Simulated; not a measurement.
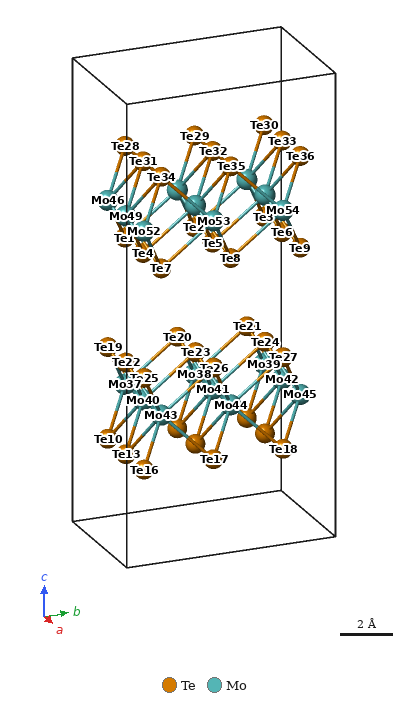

**Figure 1.** The structure as given in the input (ball-and-stick view of the cell of the calculation, with the vacuum cut short, seen slightly off an axis; atoms are numbered from 1 in the order of the input). An atom can appear more than once, as a periodic image. Near neighbours in the periodic cell (some may lie outside the picture): Te has 3 Mo at 2.72 to 2.73 Å; Mo has 6 Te at 2.72 to 2.73 Å.

## Single-point calculation, with input and output: MoTe2 (part 1 of 2)

- system: MoTe2 (P-3m1, 54 atoms in the cell)
- method: DFT PBE, scalar-relativistic, plane waves, PAW, no spin polarisation

The structure derives from a Materials Project entry. Figures and captions count atoms from 1; the log counts them from 0 in places.

### The input
```yaml
crystal:
  lattice:
    - [10.681175, 0.0, 0.0]
    - [-5.340588, 9.250169, 0.0]
    - [0.0, 0.0, 24.811262]
  atoms:
    - { symbol: Te, position: [0.111111, 0.222222, 0.079371] }
    - { symbol: Te, position: [0.111111, 0.555556, 0.079371] }
    - { symbol: Te, position: [0.111111, 0.888889, 0.079371] }
    - { symbol: Te, position: [0.444444, 0.222222, 0.079371] }
    - { symbol: Te, position: [0.444444, 0.555556, 0.079371] }
    - { symbol: Te, position: [0.444444, 0.888889, 0.079371] }
    - { symbol: Te, position: [0.777778, 0.222222, 0.079371] }
    - { symbol: Te, position: [0.777778, 0.555556, 0.079371] }
    - { symbol: Te, position: [0.777778, 0.888889, 0.079371] }
    - { symbol: Te, position: [0.222222, 0.111111, 0.776361] }
    - { symbol: Te, position: [0.222222, 0.444444, 0.776361] }
    - { symbol: Te, position: [0.222222, 0.777778, 0.776361] }
    - { symbol: Te, position: [0.555556, 0.111111, 0.776361] }
    - { symbol: Te, position: [0.555556, 0.444444, 0.776361] }
    - { symbol: Te, position: [0.555556, 0.777778, 0.776361] }
    - { symbol: Te, position: [0.888889, 0.111111, 0.776361] }
    - { symbol: Te, position: [0.888889, 0.444444, 0.776361] }
    - { symbol: Te, position: [0.888889, 0.777778, 0.776361] }
    - { symbol: Te, position: [0.222222, 0.111111, 0.920629] }
    - { symbol: Te, position: [0.222222, 0.444444, 0.920629] }
    - { symbol: Te, position: [0.222222, 0.777778, 0.920629] }
    - { symbol: Te, position: [0.555556, 0.111111, 0.920629] }
    - { symbol: Te, position: [0.555556, 0.444444, 0.920629] }
    - { symbol: Te, position: [0.555556, 0.777778, 0.920629] }
    - { symbol: Te, position: [0.888889, 0.111111, 0.920629] }
    - { symbol: Te, position: [0.888889, 0.444444, 0.920629] }
    - { symbol: Te, position: [0.888889, 0.777778, 0.920629] }
    - { symbol: Te, position: [0.111111, 0.222222, 0.223639] }
    - { symbol: Te, position: [0.111111, 0.555556, 0.223639] }
    - { symbol: Te, position: [0.111111, 0.888889, 0.223639] }
    - { symbol: Te, position: [0.444444, 0.222222, 0.223639] }
    - { symbol: Te, position: [0.444444, 0.555556, 0.223639] }
    - { symbol: Te, position: [0.444444, 0.888889, 0.223639] }
    - { symbol: Te, position: [0.777778, 0.222222, 0.223639] }
    - { symbol: Te, position: [0.777778, 0.555556, 0.223639] }
    - { symbol: Te, position: [0.777778, 0.888889, 0.223639] }
    - { symbol: Mo, position: [0.111111, 0.222222, 0.848459] }
    - { symbol: Mo, position: [0.111111, 0.555556, 0.848459] }
    - { symbol: Mo, position: [0.111111, 0.888889, 0.848459] }
    - { symbol: Mo, position: [0.444444, 0.222222, 0.848459] }
    - { symbol: Mo, position: [0.444444, 0.555556, 0.848459] }
    - { symbol: Mo, position: [0.444444, 0.888889, 0.848459] }
    - { symbol: Mo, position: [0.777778, 0.222222, 0.848459] }
    - { symbol: Mo, position: [0.777778, 0.555556, 0.848459] }
    - { symbol: Mo, position: [0.777778, 0.888889, 0.848459] }
    - { symbol: Mo, position: [0.222222, 0.111111, 0.151541] }
    - { symbol: Mo, position: [0.222222, 0.444444, 0.151541] }
    - { symbol: Mo, position: [0.222222, 0.777778, 0.151541] }
    - { symbol: Mo, position: [0.555556, 0.111111, 0.151541] }
    - { symbol: Mo, position: [0.555556, 0.444444, 0.151541] }
    - { symbol: Mo, position: [0.555556, 0.777778, 0.151541] }
    - { symbol: Mo, position: [0.888889, 0.111111, 0.151541] }
    - { symbol: Mo, position: [0.888889, 0.444444, 0.151541] }
    - { symbol: Mo, position: [0.888889, 0.777778, 0.151541] }
basis:
  ecutwfc: 420
  fft_grid_basis: typed
kpoints:
  mp_grid: { grid: [3, 3, 1] }
hamiltonian:
  xc: pbe
  pseudopotentials: { kind: paw }
scf:
  occupations: { method: gaussian, width: 0.05 }
output:
  forces: true
  stress: false
  eigenvalues: true
  bader: false
  write_density: true
  volumetric_format: npy
```

Machine: 8 threads of Arm Neoverse V1, 24 GiB of memory available, shared host.

Command:
```bash
dft run input.yaml --threads 8 --pin off --max-ram 16384MiB --backend cpu --events-out ev --progress --plain --runs-dir out
```

### Log
```
Warning: the atoms were moved onto the symmetric positions of the space group found under crystal.symmetry.tolerance 1.0e-5 (fractional; no operation is sought that the atoms, as they stand in a round, miss by more than twice it, and no atom is moved by as much as it), and the run uses the moved positions. Before a round's move an operation carried an atom to 1.42e-5 Å from where it should land, the largest such distance. Atom 4 (counting from 0) moved farthest, by 8.22e-6 Å; the longest move in fractions of the cell, of whichever atom, is 0.06 of the tolerance, in 1 round. To run the atoms as typed, lower crystal.symmetry.tolerance until the operations that they miss are no longer found, or set crystal.symmetry.detect: false (a key that needs symmetry detection or time reversal refuses this as the deck is read). The positions used, in the order of the run's atom list: position: [0.11111111111111112, 0.22222222222222224, 0.079371]; position: [0.11111111111111112, 0.5555555555555556, 0.079371]; position: [0.11111111111111112, 0.888888888888889, 0.079371]; position: [0.4444444444444445, 0.22222222222222224, 0.079371]; position: [0.4444444444444445, 0.5555555555555556, 0.079371]; position: [0.4444444444444445, 0.888888888888889, 0.079371]; position: [0.7777777777777778, 0.22222222222222224, 0.079371]; position: [0.7777777777777778, 0.5555555555555556, 0.079371]; position: [0.7777777777777778, 0.888888888888889, 0.079371]; position: [0.22222222222222224, 0.11111111111111112, 0.776361]; position: [0.22222222222222224, 0.4444444444444445, 0.776361]; position: [0.22222222222222224, 0.7777777777777778, 0.776361]; position: [0.5555555555555556, 0.11111111111111112, 0.776361]; position: [0.5555555555555556, 0.4444444444444445, 0.776361]; position: [0.5555555555555556, 0.7777777777777778, 0.776361]; position: [0.888888888888889, 0.11111111111111112, 0.776361]; position: [0.888888888888889, 0.4444444444444445, 0.776361]; position: [0.888888888888889, 0.7777777777777778, 0.776361]; position: [0.22222222222222224, 0.11111111111111112, 0.920629]; position: [0.22222222222222224, 0.4444444444444445, 0.920629]; position: [0.22222222222222224, 0.7777777777777778, 0.920629]; position: [0.5555555555555556, 0.11111111111111112, 0.920629]; position: [0.5555555555555556, 0.4444444444444445, 0.920629]; position: [0.5555555555555556, 0.7777777777777778, 0.920629]; position: [0.888888888888889, 0.11111111111111112, 0.920629]; position: [0.888888888888889, 0.4444444444444445, 0.920629]; position: [0.888888888888889, 0.7777777777777778, 0.920629]; position: [0.11111111111111112, 0.22222222222222224, 0.223639]; position: [0.11111111111111112, 0.5555555555555556, 0.223639]; position: [0.11111111111111112, 0.888888888888889, 0.223639]; position: [0.4444444444444445, 0.22222222222222224, 0.223639]; position: [0.4444444444444445, 0.5555555555555556, 0.223639]; position: [0.4444444444444445, 0.888888888888889, 0.223639]; position: [0.7777777777777778, 0.22222222222222224, 0.223639]; position: [0.7777777777777778, 0.5555555555555556, 0.223639]; position: [0.7777777777777778, 0.888888888888889, 0.223639]; position: [0.11111111111111112, 0.22222222222222224, 0.848459]; position: [0.11111111111111112, 0.5555555555555556, 0.848459]; position: [0.11111111111111112, 0.888888888888889, 0.848459]; position: [0.4444444444444445, 0.22222222222222224, 0.848459]; position: [0.4444444444444445, 0.5555555555555556, 0.848459]; position: [0.4444444444444445, 0.888888888888889, 0.848459]; position: [0.7777777777777778, 0.22222222222222224, 0.848459]; position: [0.7777777777777778, 0.5555555555555556, 0.848459]; position: [0.7777777777777778, 0.888888888888889, 0.848459]; position: [0.22222222222222224, 0.11111111111111112, 0.151541]; position: [0.22222222222222224, 0.4444444444444445, 0.151541]; position: [0.22222222222222224, 0.7777777777777778, 0.151541]; position: [0.5555555555555556, 0.11111111111111112, 0.151541]; position: [0.5555555555555556, 0.4444444444444445, 0.151541]; position: [0.5555555555555556, 0.7777777777777778, 0.151541]; position: [0.888888888888889, 0.11111111111111112, 0.151541]; position: [0.888888888888889, 0.4444444444444445, 0.151541]; position: [0.888888888888889, 0.7777777777777778, 0.151541]; The lattice was moved too: crystal.lattice keeps the space group found at crystal.symmetry.tolerance 1.0e-5 only nearly: the operation that it misses by the most changes a squared length by the fraction 1.08e-7. The run uses the lattice that is a stretch of the typed one, with no rotation, onto the one that keeps every operation to a double's rounding (on a very oblique basis the stretch itself rounds by more); the deck's lattice vector that moved farthest moved by 2.95e-7 Å. To run the lattice as typed, set crystal.symmetry.tolerance under 3.38e-8, the least fraction by which an operation that the lattice misses changes a squared length (the same key also sets how far an atom may lie from its image, so lowering it can lose operations that the atoms keep only within it), or set crystal.symmetry.detect: false, as for the atoms. crystal.lattice made exact, in Å and degrees: [[10.681175062199536, 2.886751349436023e-7, 0.0], [-5.340587781099767, 9.250168801796061, 0.0], [0.0, 0.0, 24.811262]]. Pasted over the deck's crystal.lattice, beside positions in fractional coordinates, it runs the same cell (given as lengths and angles, that cell in the form's own orientation, a rigid turn of the misfit's size from the one run here, for which a checkpoint.post_process_only pass over this run's state can be refused: where this run relaxes nothing, give such a pass this deck's own crystal.lattice, as typed; behind a relaxation, as crystal.lattice, the state's own cell, identity.cell in its checkpoint.json), and a matrix so pasted ends this notice, except on a very skew basis of the lattice, where the rounding of the pasted numbers themselves can read as a misfit: the cell is then moved again, and that move is told again. The lattice as run is in this notice's lattice.as_run_ang field (Run.prep()["deck_notices"] in Python, the deck_notice line of an events file, deck_notices of dft run --dry-run=json, or deck_notices in record.json in the deck's checkpoint.write directory).
Engine: dft, aarch64-unknown-linux-gnu
Pseudopotentials: kind: paw
Pseudopotential: Te, paw, valence charge 16, recommended cutoff 420 eV (normal), Te.paw
Pseudopotential: Mo, paw, valence charge 14, recommended cutoff 420 eV (normal), Mo.paw
Functional definition: PBE
  parameter kappa = 0.804
  parameter beta = 0.06672455060314922
  exchange = pbe_x(kappa = kappa, mu = beta*pi^2/3)
  correlation = pbe_c(beta = beta)
Crystal: 54 atoms, lattice volume = 2451.419 Å³
Basis set: ecut = 420 eV, 47837 PW (Γ), exchange–correlation on 144×144×360 points (8 copies of the dense FFT grid, shifted against one another)
Bands: 497, of which v1, the nominal top of the filled ones, is band 414 counted from 1 (413 counted from 0)
Symmetry: 108 space group operations
Space group: P-3m1 (ITA 164), of the structure as read, at distance tolerance 1.3e-4 Å
k-points: 3 of 9
Non-local potential: Te, projectors of the file, l = 0: 2, l = 1: 2, l = 2: 2, l = 3: 2
Non-local potential: Mo, projectors of the file, l = 0: 3, l = 1: 2, l = 2: 2, l = 3: 1
PAW form: soft (Blöchl's): semilocal exchange-correlation on the pseudo side does not see the compensation charge
PAW one-centre angular grid: Te, 590 points (default); XC on 64 Gauss nodes
PAW one-centre angular grid: Mo, 590 points (default); XC on 64 Gauss nodes
Initial density: superposition of atomic densities (neutral atoms: chi_scale 0, normalization atom), corrected by the library's trained network
Initial wavefunctions: pseudopotential atomic-orbital guess
Functional: x = pbe(κ = 0.804, μ = 0.2195149727645171), c = pbe(β = 0.06672455060314922)
SCF iter   1: F=—  HF=-340501.110453 eV  |F-HF|=—  |Δ(HF+E_count)|=         —  Δρ=3.61e-3  dr2=7.64e-1  ethr=1.77e-3  ⟨swp⟩=7.7  Hψ=5888  notcnv=0  defer=9
preconditioner: auto → Resta (q_TF=auto, 2.277 Å⁻¹)  ε∞=4.7  [insulator: Δε(μ)=1.033 eV  Ē_g=6.984 eV  σ=0.050 eV  W_gap=1.00  n_scr=484 (ndim 8)  ℏωp=13.5 eV  f_vac=0.420  D(μ)=0.00/eV (n_scr^D=0)  ε∞_Penn≈4.7  vacuum switching on, ρ_ref=3.5e-3 e/Å³]
SCF iter   2: F=—  HF=-340501.144176 eV  |F-HF|=—  |Δ(HF+E_count)|=   3.37e-2  Δρ=2.12e-3  dr2=2.27e-1  ethr=9.23e-5  ⟨swp⟩=2.0  Hψ=2233  notcnv=0  defer=218
SCF iter   3: F=—  HF=-340501.147495 eV  |F-HF|=—  |Δ(HF+E_count)|=   3.32e-3  Δρ=1.38e-3  dr2=2.32e-2  ethr=2.74e-5  ⟨swp⟩=2.0  Hψ=1607  notcnv=0  defer=167
automatic band count: iteration 3 solves 480 bands in place of 497: the levels show a gap, and the empty bands left out lie too high to hold charge; the band table lists the bands solved (type scf.n_extra_bands for more)
SCF iter   4: F=—  HF=-340501.169394 eV  |F-HF|=—  |Δ(HF+E_count)|=   2.19e-2  Δρ=5.36e-4  dr2=1.96e-2  ethr=2.80e-6  ⟨swp⟩=3.0  Hψ=1806  notcnv=0  defer=167
SCF iter   5: F=—  HF=-340501.167973 eV  |F-HF|=—  |Δ(HF+E_count)|=   1.42e-3  Δρ=8.92e-5  dr2=3.00e-4  ethr=2.37e-6  ⟨swp⟩=2.0  Hψ=1649  notcnv=0  defer=167
SCF iter   6: F=—  HF=-340501.167730 eV  |F-HF|=—  |Δ(HF+E_count)|=   2.43e-4  Δρ=4.23e-5  dr2=1.16e-4  ethr=3.62e-8  ⟨swp⟩=3.0  Hψ=1930  notcnv=0  defer=167
SCF iter   7: F=—  HF=-340501.167741 eV  |F-HF|=—  |Δ(HF+E_count)|=   1.11e-5  Δρ=1.09e-5  dr2=6.94e-6  ethr=1.41e-8  ⟨swp⟩=2.0  Hψ=1650  notcnv=0  defer=167
SCF iter   8: F=—  HF=-340501.168725 eV  |F-HF|=—  |Δ(HF+E_count)|=   9.84e-4  Δρ=3.20e-6  dr2=4.38e-7  ethr=8.39e-10  ⟨swp⟩=2.0  Hψ=1864  notcnv=0  defer=167
iter 9 met the thresholds in force, and the SCF goes on: an eigenvalue changes by 18.07 meV, over its tolerance of 10.00 meV (output.eigenvalues, Limitations)
SCF iter   9: F=-340501.168725 eV  HF=-340501.168725 eV  |F-HF|=1.05e-8  |Δ(HF+E_count)|=   2.11e-7  Δρ=8.70e-7  dr2=3.22e-8  ethr=1.21e-11  ⟨swp⟩=12.3  Hψ=6562  notcnv=0
SCF iter  10: F=-340501.168725 eV  HF=-340501.168725 eV  |F-HF|=2.21e-9  |Δ(HF+E_count)|=   2.20e-8  Δρ=2.60e-7  dr2=3.36e-9  ethr=3.88e-12  ⟨swp⟩=11.3  Hψ=8766  notcnv=0
automatic band count: iteration 10 solves 497 bands in place of 480: a close was put off (the solve for the band table moved charge between bands, a missing level was not ruled out, or levels still moved), so the SCF goes on and keeps every band
SCF 1 converged in 10 iterations: F = -340501.168725 eV  dr2 = 3.36e-9
  greatest PAW one-centre occupation: 0.998 electrons in one spin orbital (limit 2), on the Mo atom at site 53 (counted from 0), in its partial waves of l = 0
```

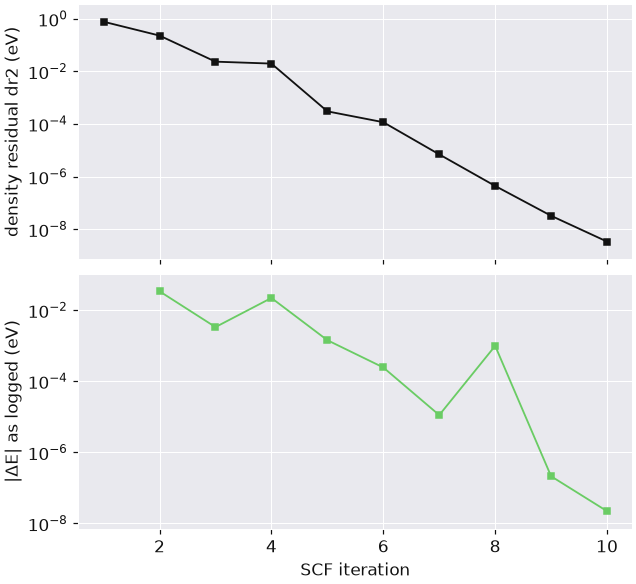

**Figure 2.** Convergence of the self-consistent field: density residual dr2 and size of the energy change against the SCF iteration. The residual falls at every step.

```
SCF converged after 10 iterations
an eigenvalue changed by more than its tolerance at an iteration that met the thresholds in force, so the SCF went on 1 time: at the last check that was made one still changed by 18.07 meV, over its tolerance of 10.00 meV (output.eigenvalues, Limitations)
the last check of whether an eigenvalue changes by more than its tolerance under the output density was not made (no_room)
Free energy (F): -340501.168725 eV
Harris-Foulkes:  -340501.168725 eV  (|F-HF|=2.21e-9)
Internal energy: -340501.168725 eV  (E = F + TS)
E sigma→0 (E₀):  -340501.168725 eV
Fermi energy:    5.088569 eV
--- Per-component energies (eV) ---
  E_band       = -16676.337543
  E_kinetic    = 14459.897196
  E_local      = -560237.408609  (includes V_loc(G=0)·N_el)
  E_nonlocal   = -8574.324299
  E_hartree    = 280922.619037
  E_xc         = -7779.978405
  E_vxc        = -7875.521030  (∫ρ·V_xc dr)
  E_paw        = -225485.387734  (= ΣΔE_a)
  E_vpaw       = -16294.174477  (= ΣTr[D̂ρ^β])
  E_aug_tail   = -0.005854  (compensation charges beyond the density's cutoff)
  E_ewald      = 166193.419942
  E_smearing   = -0.000000  (= −TS)
  E_closure    = -0.000000  (closes the sum)
  Σ components = -340501.168725   (vs F -340501.168725, Δ=0.00e0)
```

The run behind this (54 atoms in its input) took 86 s of wall time on 8 threads of Arm Neoverse V1. The machine was shared with other jobs. The program was a development build.
